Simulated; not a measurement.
# Na on the Zn site in ZnO: how the atoms around it move

Na on the Zn site in ZnO, a crystal with space group P6₃mc: charge state −1, in a supercell of 72 atoms. The atoms were relaxed with r²SCAN.

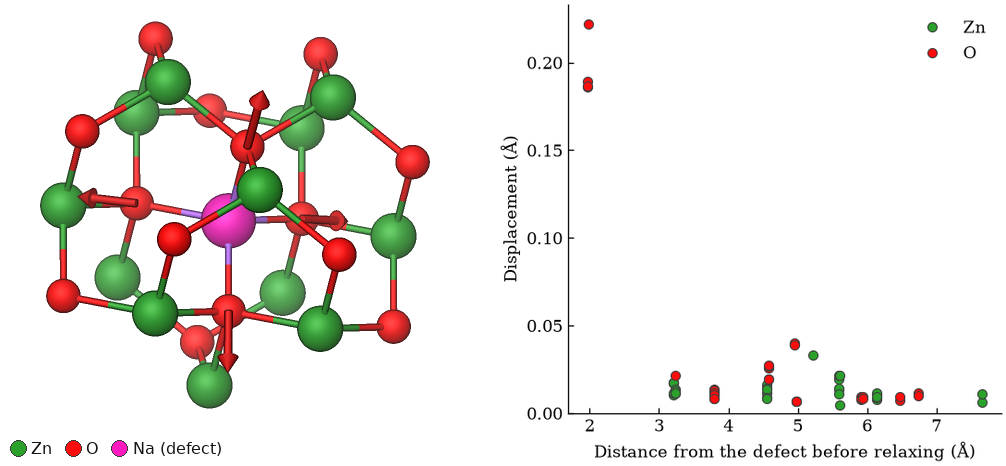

Left: the surroundings of the defect before relaxing, with arrows 7 times as long as the displacements. Right: how far each other atom moves.

The nearest neighbours of the Na atom are four O. Their distance from it grows from 1.97 to 2.17 Å on average. The largest displacement of another atom is 0.22 Å; beyond 4.9 Å, half the shortest distance between a defect and its periodic image, no atom moves by more than 0.04 Å.

Run time: 2.5 min on 8 threads of Arm Neoverse V1, shared host (relaxation of atoms, r2SCAN, NaZn35O36, 72 atoms, charge -1, k-mesh 1×1×1, cutoff 500 eV).
